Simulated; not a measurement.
# Nb4SiSb2 (I4/mcm): electronic structure

What is the electronic structure of Nb4SiSb2 (I4/mcm) at the cell found before?

Program: an electronic-structure code. Level of theory: DFT r²SCAN, scalar-relativistic, plane waves, PAW. These are calculated values, not measurements.

**The experiment to reproduce.**

Single-crystal X-ray diffraction at 160 K gives a = 10.3638 ± 0.0002 Å and c = 4.9151 ± 0.0002 Å [1]. Silicon atoms form chains along c with a Si–Si distance of 2.4576 ± 0.0001 Å [1]. This is half of c by symmetry, so it is no independent test of a calculated structure. Each Si has eight Nb neighbours at 2.6252 ± 0.0006 Å, and the shortest Nb–Sb contact is 2.8238 ± 0.0007 Å [1]. Nb atoms in adjacent columns approach to 3.0449 ± 0.0013 Å, though slightly shorter Nb–Nb distances also occur in the structure [1].

Powder X-ray diffraction with Rietveld refinement, on a polycrystalline sample at room temperature, gives a = 10.3686 ± 0.0004 Å and c = 4.9193 ± 0.0002 Å [1]. Both exceed the 160 K values, by 0.0048 and 0.0042 Å, as thermal expansion would lead one to expect, although sample form and technique differ too.

Four-point resistivity on a sintered polycrystalline pellet shows a superconducting transition in zero field, with its midpoint at about 1.65 K [1].

Specific heat places the transition at about 1.6 K, from an entropy-conserving construction, and its jump is taken as confirming bulk superconductivity [1]. An α-model fit yields an electronic coefficient of 9.00 mJ mol⁻¹ K⁻² per formula unit [1]. This coefficient includes the electron–phonon enhancement, so it should lie above the value derived from a bare band density of states.

Magnetisation at 1 T is positive and independent of temperature from 10 to 300 K, which is interpreted as Pauli paramagnetism [1].

Sources

[1] "Discovery of superconductivity in Nb4SiSb2 with a V4SiSb2-type structure and implications of interstitial doping on its physical properties" (2022, doi:10.1039/d2tc01510b)

The values used for the comparison:

“Discovery of Superconductivity in Nb4SiSb2 with a V4SiSb2-Type Structure and Implications of Interstitial Doping on its Physical Properties”, 2022, arxiv:2208.04834 reports, for a bulk crystal of Nb4SiSb2 at 160 K: lattice constant a 10.3638 ± 0.0002 Å.

“Discovery of superconductivity in Nb4SiSb2 with a V4SiSb2-type structure and implications of interstitial doping on its physical properties”, 2022, pmc:9386687 reports, for a powder of Nb4SiSb2 at 300 K: lattice constant c 4.9193 ± 0.0002 Å.

The runs below are set against these values where they give the same quantity.

### 1 The system as given

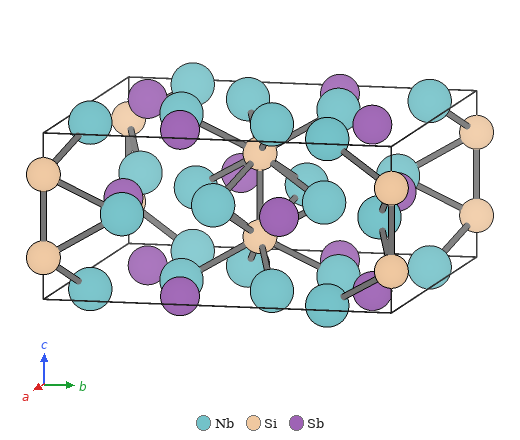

The starting structure, seen slightly off an axis (niobium teal, silicon light orange, antimony purple). Atoms on the faces are drawn again on the opposite ones. The cell drawn here is the conventional one.

Structure file:

```
Nb Si Sb
1.0
    -5.22548    5.22548    2.45967
     5.22548   -5.22548    2.45967
     5.22548    5.22548   -2.45967
Nb Si Sb
8 2 4
Direct
  0.08447 0.79503 0.87950
  0.91553 0.20497 0.12050
  0.79503 0.91553 0.71056
  0.20497 0.08447 0.28944
  0.41553 0.29503 0.71056
  0.58447 0.70497 0.28944
  0.70497 0.41553 0.12050
  0.29503 0.58447 0.87950
  0.25000 0.25000 0.00000
  0.75000 0.75000 0.00000
  0.85772 0.64228 0.50000
  0.14228 0.35772 0.50000
  0.64228 0.14228 0.78456
  0.35772 0.85772 0.21544
```

### 2 Bands and density of states at the final cell

The input, input.yaml:

```yaml
crystal:
  lattice:
    - [-5.225482761, 5.225482761, 2.4596701113]
    - [5.225482761, -5.225482761, 2.4596701113]
    - [5.225482761, 5.225482761, -2.4596701113]
  atoms:
    - { symbol: Nb, position: [0.0844737018, 0.7950304978, 0.8795041997] }
    - { symbol: Nb, position: [0.9155262982, 0.2049695022, 0.1204958003] }
    - { symbol: Nb, position: [0.7950304978, 0.9155262982, 0.710556796] }
    - { symbol: Nb, position: [0.2049695022, 0.0844737018, 0.289443204] }
    - { symbol: Nb, position: [0.4155262982, 0.2950304978, 0.710556796] }
    - { symbol: Nb, position: [0.5844737018, 0.7049695022, 0.289443204] }
    - { symbol: Nb, position: [0.7049695022, 0.4155262982, 0.1204958003] }
    - { symbol: Nb, position: [0.2950304978, 0.5844737018, 0.8795041997] }
    - { symbol: Si, position: [0.25, 0.25, 0.0] }
    - { symbol: Si, position: [0.75, 0.75, 0.0] }
    - { symbol: Sb, position: [0.8577187032, 0.6422812968, 0.5] }
    - { symbol: Sb, position: [0.1422812968, 0.3577187032, 0.5] }
    - { symbol: Sb, position: [0.6422812968, 0.1422812968, 0.7845625935] }
    - { symbol: Sb, position: [0.3577187032, 0.8577187032, 0.2154374065] }
basis:
  ecutwfc: 500
  ecutrho_ratio: 4
kpoints:
  mp_grid: { grid: [8, 8, 8] }
  band_path:
    path:
      - [[0.0, 0.0, 0.0], [0.0, 0.0, 0.5], [-0.5, 0.5, 0.5], [0.0, 0.0, 0.0], [0.30539122, 0.30539122, -0.30539122]]
      - [[-0.30539122, 0.69460878, 0.30539122], [-0.5, 0.5, 0.5]]
      - [[0.0, 0.0, 0.5], [0.25, 0.25, 0.25], [0.0, 0.5, 0.0], [0.0, 0.0, 0.0]]
    npoints: 10
hamiltonian:
  xc: r2scan
scf:
  occupations: { method: gaussian, width: 0.05 }
  n_extra_bands: 51
output:
  forces: true
  stress: true
  eigenvalues: true
  populations: true
  dos: { projected: true, de: 0.02, nscf_kmesh: { grid: [12, 12, 12] } }
  bader: false
```

Command:

```console
$ dft run input.yaml --threads 8 --pin off --max-ram 22528MiB --backend cpu --events-out ev --progress --plain --runs-dir out
```

What it wrote:

```text
Warning: RAYON_NUM_THREADS=8 ignored (pool sized by the plan → 8); use --threads N
scf.n_extra_bands = 51 over 86 filled bands (N_el = 172.0): the run solves 137 bands
Engine: dft, aarch64-unknown-linux-gnu
Pseudopotentials: kind: paw
Pseudopotential: Nb, paw, valence charge 13, recommended cutoff 500 eV (meta_gga), Nb.paw
Pseudopotential: Si, paw, valence charge 4, recommended cutoff 500 eV (meta_gga), Si.paw
Pseudopotential: Sb, paw, valence charge 15, recommended cutoff 500 eV (meta_gga), Sb.paw
Functional definition: r2SCAN
  parameter k0 = 0.174
  parameter k1 = 0.065
  parameter a1 = 4.9479
  exchange = r2scan_x(k0 = k0, k1 = k1, a1 = a1)
  correlation = r2scan_c
Crystal: 14 atoms, lattice volume = 268.652 Å³
Basis set: ecut = 500 eV, 6785 PW (Γ), exchange–correlation on 240×240×240 points (64 copies of the dense FFT grid, shifted against one another)
Bands: 137, of which v1, the nominal top of the filled ones, is band 86 counted from 1 (85 counted from 0)
Symmetry: 16 space group operations
Space group: I4/mcm (ITA 140), of the structure as read, at distance tolerance 6.5e-5 Å
k-points: 59 of 512
Non-local potential: Nb, projectors of the file, l = 0: 3, l = 1: 2, l = 2: 2, l = 3: 1
Non-local potential: Si, projectors of the file, l = 0: 2, l = 1: 2, l = 2: 2
Non-local potential: Sb, projectors of the file, l = 0: 2, l = 1: 2, l = 2: 2, l = 3: 2
PAW form: soft (Blöchl's): semilocal exchange-correlation on the pseudo side does not see the compensation charge
PAW frozen core: Nb, regenerated for the run's functional (the file was generated under x = pbe(κ = 0.804, μ = 0.2195149727645171), c = pbe(β = 0.06672455060314922))
PAW frozen core: Si, regenerated for the run's functional (the file was generated under x = pbe(κ = 0.804, μ = 0.2195149727645171), c = pbe(β = 0.06672455060314922))
PAW frozen core: Sb, regenerated for the run's functional (the file was generated under x = pbe(κ = 0.804, μ = 0.2195149727645171), c = pbe(β = 0.06672455060314922))
PAW one-centre angular grid: Nb, 590 points (default); XC on 160 Gauss nodes
PAW one-centre angular grid: Si, 302 points (default); XC on 160 Gauss nodes
PAW one-centre angular grid: Sb, 590 points (default); XC on 160 Gauss nodes
Initial density: superposition of atomic densities (neutral atoms: chi_scale 0, normalization atom), corrected by the library's trained network
Initial wavefunctions: pseudopotential atomic-orbital guess
Functional: x = r2scan, c = r2scan; τ floored in thin density (d = 2e-4 eV/Å³)
SCF iter   1: F=—  HF=-63790.977751 eV  |F-HF|=—  |Δ(HF+E_count)|=         —  Δρ=8.88e-3  dr2=2.20e-1  dr2_τ=1.62e-1  ethr=1.77e-3  ⟨swp⟩=5.9  Hψ=33219  notcnv=0  defer=531
preconditioner: auto → Kerker (q_TF=auto, 2.533 Å⁻¹)  [metal: Δε(μ)=0.002 eV  Ē_g=9.523 eV  σ=0.050 eV  W_gap=0.02  n_scr=72 (ndim 8)  ℏωp=18.7 eV  f_vac=0.003  D(μ)=10.10/eV (n_scr^D=78)]
SCF iter   2: F=—  HF=-63791.056868 eV  |F-HF|=—  |Δ(HF+E_count)|=   7.91e-2  Δρ=5.05e-3  dr2=5.95e-2  dr2_τ=2.91e-3  ethr=1.28e-4  ⟨swp⟩=2.1  Hψ=11909  notcnv=0  defer=2526
SCF iter   3: F=—  HF=-63791.062214 eV  |F-HF|=—  |Δ(HF+E_count)|=   5.35e-3  Δρ=1.06e-3  dr2=3.61e-3  dr2_τ=1.09e-4  ethr=3.46e-5  ⟨swp⟩=2.0  Hψ=7658  notcnv=0  defer=2526
SCF iter   4: F=—  HF=-63791.063082 eV  |F-HF|=—  |Δ(HF+E_count)|=   8.68e-4  Δρ=2.84e-4  dr2=4.12e-4  dr2_τ=1.36e-5  ethr=2.10e-6  ⟨swp⟩=2.0  Hψ=7577  notcnv=0  defer=2526
SCF iter   5: F=—  HF=-63791.063185 eV  |F-HF|=—  |Δ(HF+E_count)|=   1.03e-4  Δρ=1.01e-4  dr2=7.60e-5  dr2_τ=5.53e-7  ethr=2.40e-7  ⟨swp⟩=2.0  Hψ=7574  notcnv=0  defer=2526
SCF iter   6: F=—  HF=-63791.063538 eV  |F-HF|=—  |Δ(HF+E_count)|=   3.53e-4  Δρ=4.89e-5  dr2=1.30e-5  dr2_τ=1.36e-7  ethr=4.42e-8  ⟨swp⟩=2.0  Hψ=7565  notcnv=0  defer=2526
SCF iter   7: F=—  HF=-63791.063540 eV  |F-HF|=—  |Δ(HF+E_count)|=   2.20e-6  Δρ=1.30e-5  dr2=1.41e-6  dr2_τ=1.91e-8  ethr=7.59e-9  ⟨swp⟩=2.0  Hψ=7556  notcnv=0  defer=2526
SCF iter   8: F=—  HF=-63791.063540 eV  |F-HF|=—  |Δ(HF+E_count)|=   2.42e-8  Δρ=4.29e-6  dr2=1.54e-7  dr2_τ=2.53e-9  ethr=8.21e-10  ⟨swp⟩=2.0  Hψ=7503  notcnv=0  defer=2526
SCF iter   9: F=-63791.063540 eV  HF=-63791.063540 eV  |F-HF|=2.20e-9  |Δ(HF+E_count)|=   1.42e-8  Δρ=1.33e-6  dr2=1.04e-8  dr2_τ=1.18e-10  ethr=5.81e-11  ⟨swp⟩=12.2  Hψ=44269  notcnv=0
SCF 1 converged in 9 iterations: F = -63791.063540 eV  dr2 = 1.04e-8
NSCF: frozen V_eff on 83 k-points
NSCF: frozen V_eff on 163 k-points
SCF converged after 9 iterations
Free energy (F): -63791.063540 eV
Harris-Foulkes:  -63791.063540 eV  (|F-HF|=2.20e-9)
Internal energy: -63791.050996 eV  (E = F + TS)
E sigma→0 (E₀):  -63791.057268 eV
Entropy (-TS):   -0.012544 eV (-0.896 meV/atom)
Fermi energy:    15.817478 eV
--- Per-component energies (eV) ---
  E_band       = -1222.431778
  E_kinetic    = 4071.790072
  E_local      = -12176.486358  (includes V_loc(G=0)·N_el)
  E_nonlocal   = 2464.886777
  E_hartree    = 4797.815418
  E_xc         = -1977.753947
  E_vxc        = -2414.176160  (∫ρ·V_xc dr)
  E_paw        = -44178.469800  (= ΣΔE_a)
  E_vpaw       = -2913.983132  (= ΣTr[D̂ρ^β])
  E_aug_tail   = 0.000038  (compensation charges beyond the density's cutoff)
  E_vtau       = 149.903517  (kinetic-family band-sum trace: ∫τ·v_τ [+ j·A + Jᵃ·Aᵃ] dr)
  E_ewald      = -16793.165033
  E_core_change = 0.331836  (= ΣΔE_core)
  E_smearing   = -0.012544  (= −TS)
  E_closure    = 0.000000  (closes the sum)
  Σ components = -63791.063540   (vs F -63791.063540, Δ=0.00e0)
--- Forces (eV/Å), atoms counted from 1 ---
  atom   1  Nb     0.00020481    -0.00043023     0.00000000
  atom   2  Nb    -0.00020481     0.00043023     0.00000000
  atom   3  Nb     0.00043023     0.00020481     0.00000000
  atom   4  Nb    -0.00043023    -0.00020481     0.00000000
  atom   5  Nb     0.00020481     0.00043023     0.00000000
  atom   6  Nb    -0.00020481    -0.00043023     0.00000000
  atom   7  Nb     0.00043023    -0.00020481     0.00000000
  atom   8  Nb    -0.00043023     0.00020481     0.00000000
  atom   9  Si     0.00000000     0.00000000     0.00000000
  atom  10  Si     0.00000000     0.00000000     0.00000000
  atom  11  Sb    -0.00020916     0.00020916    -0.00000000
  atom  12  Sb     0.00020916    -0.00020916    -0.00000000
  atom  13  Sb    -0.00020916    -0.00020916     0.00000000
  atom  14  Sb     0.00020916     0.00020916     0.00000000
  max |Σ_I F_I| component: 4.34e-18 eV/Å
--- Stress (GPa, compression-positive) ---
       -0.001922       0.000000       0.000000
        0.000000      -0.001922      -0.000000
        0.000000       0.000000      -0.000400
  P = ⅓ Tr σ = -0.0014 GPa (-0.014 kbar)
--- Band table (eV; the first three rows and the last of 59) ---
  k-point 0: bands = ["-41.1801", "-41.1316", "-41.1316", "-41.0939", "-41.0742", "-41.0598", "-41.0598", "-41.0368", "-16.8472", "-16.8406", "-16.7322", "-16.7322", "-16.6805", "-16.6805", "-16.6642", "-16.6381", "-16.6156", "-16.6156", "-16.5917", "-16.5549", "-16.5085", "-16.5085", "-16.4574", "-16.4564", "-16.4210", "-16.3511", "-16.3511", "-16.3450", "-16.2678", "-16.1845", "-16.1845", "-16.1017", "-13.9666", "-13.9618", "-13.9618", "-13.9592", "-13.9538", "-13.9525", "-13.9525", "-13.9475", "-13.9475", "-13.9474", "-13.9457", "-13.9452", "-13.9416", "-13.9379", "-13.9379", "-13.9340", "-13.9315", "-13.9300", "-13.9270", "-13.9270", "3.6116", "5.0193", "5.6772", "5.6772", "5.7564", "9.0592", "9.5357", "9.7975", "9.7975", "10.5902", "11.2378", "11.4080", "11.4080", "11.4737", "11.6410", "11.6410", "11.7388", "12.6042", "13.0692", "13.0692", "13.2637", "13.2637", "13.2758", "13.8520", "13.8520", "13.8599", "13.9184", "13.9361", "14.3148", "14.6988", "14.8039", "15.1057", "15.1384", "15.1384", "15.7857", "15.7857", "16.6779", "16.6779", "16.9272", "17.1021", "17.4981", "17.5990", "17.5990", "18.0230", "18.0230", "18.0533", "18.4531", "18.5366", "18.5747", "18.7655", "18.8245", "18.8245", "19.6014", "19.6014", "19.6129", "19.6129", "19.7038", "19.7072", "19.8606", "20.3357", "20.5848", "21.3622", "21.4993", "21.8617", "21.8617", "22.3805", "22.4342", "22.6430", "22.9257", "22.9257", "23.0278", "23.3606", "23.3606", "23.4666", "24.5362", "24.7176", "24.7176", "25.0465", "25.0465", "25.5836", "25.5836", "26.0832", "26.8409", "26.8409", "27.1098"]
[... 3 lines left out ...]
--- Löwdin populations: 14 sites ---
  site symbol       q [e]
     0     Nb     12.9498
     1     Nb     12.9498
     2     Nb     12.9498
     3     Nb     12.9498
     4     Nb     12.9498
     5     Nb     12.9498
     6     Nb     12.9498
     7     Nb     12.9498
     8     Si      3.8980
     9     Si      3.8980
    10     Sb     14.9370
    11     Sb     14.9370
    12     Sb     14.9370
    13     Sb     14.9370
  spilling = 0.004986 (of n_electrons = 172.000000)
```

Wall time 2.5 min (8 threads of Arm Neoverse V2, shared host); peak memory 5.7 GiB.

Read off: volume 19.189 Å³/atom, pressure 0.00 GPa, no gap.

Levels next to the Fermi level at the named points, in eV from the Fermi level:

| point | filled | empty |
| --- | --- | --- |
| Γ | -0.68 -0.03 -0.03 | 0.86 0.86 1.11 |
| X | -0.76 -0.53 -0.12 | 0.11 0.45 0.63 |
| M | -0.45 -0.09 -0.09 | 0.10 0.16 0.64 |
| Z | -1.50 -1.30 -0.26 | 0.11 0.11 0.39 |
| Z0 | -1.50 -1.30 -0.26 | 0.11 0.11 0.39 |
| P | -1.81 -1.71 -1.71 | 0.45 0.45 0.71 |
| N | -1.78 -1.68 -1.68 | 0.19 0.19 0.48 |

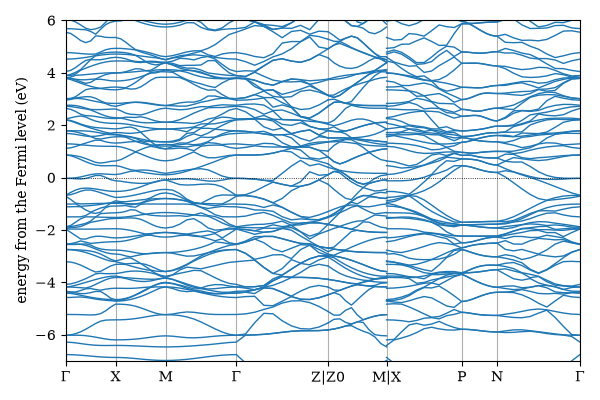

Bands along the path. Levels are joined in order of energy over 10 intervals a leg, so crossings can look like kinks. Deeper bands lie below the window.

The density of states, summed over windows 1 eV wide (Fermi level at zero):

| from | to | total | Nb 4d | Sb 5p | Si 3p |
| --- | --- | --- | --- | --- | --- |
| -7 | -6 | 0.75 | 0.23 | 0.11 | 0.21 |
| -6 | -5 | 6.66 | 2.08 | 1.99 | 1.07 |
| -5 | -4 | 8.28 | 3.63 | 2.89 | 0.90 |
| -4 | -3 | 11.23 | 5.30 | 3.70 | 1.48 |
| -3 | -2 | 10.31 | 6.73 | 2.25 | 0.65 |
| -2 | -1 | 12.98 | 10.48 | 1.59 | 0.16 |
| -1 | 0 | 5.41 | 4.36 | 0.67 | 0.06 |
| 0 | 1 | 8.96 | 7.44 | 0.55 | 0.23 |
| 1 | 2 | 14.90 | 12.49 | 0.72 | 0.32 |
| 2 | 3 | 10.29 | 7.97 | 0.89 | 0.32 |
| 3 | 4 | 10.61 | 6.86 | 2.00 | 0.37 |
| 4 | 5 | 8.26 | 3.55 | 1.63 | 0.69 |
| 5 | 6 | 5.63 | 1.66 | 1.05 | 0.64 |

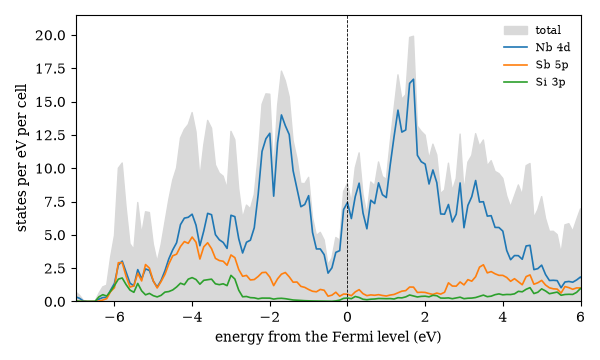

Total and projected density of states, in bins of 0.1 eV; the range shown is -7 to 6 eV.

### 3 What came out

```
                 quantity                                                                    value
                 pressure                                                                 0.00 GPa
                      gap                                                             none (metal)
states at the Fermi level  about 6.9 (mean within 0.5 eV; 8.7 at the level itself) per eV per cell
```

In words: Bands cross the Fermi level, so it is a metal at this level; the largest share of the states at the Fermi level is Nb 4d (85 % of the projected weight). Against the measured lattice constant a of Nb4SiSb2, 10.3638 Å (160 K; “Discovery of Superconductivity in Nb4SiSb2 with a V4SiSb2-Type Structure and Implications of Interstitial Doping on its Physical Properties”, 2022, arxiv:2208.04834), the calculated 10.451 Å is off by +0.8 %. 2 values of this kind are on record (10.3638 to 10.3686 Å); this one was drawn at random among those near their median, those with a stated uncertainty first. The calculation is for 0 K without zero-point motion. Against the measured lattice constant c of Nb4SiSb2, 4.9193 Å (300 K; powder; “Discovery of superconductivity in Nb4SiSb2 with a V4SiSb2-type structure and implications of interstitial doping on its physical properties”, 2022, pmc:9386687), the calculated 4.919 Å is off by 0.0 %. 2 values of this kind are on record (4.9151 to 4.9193 Å); this one was drawn at random among those near their median, those with a stated uncertainty first. Spin–orbit coupling is left out, though the cell holds Sb; it can open a gap where p bands cross.
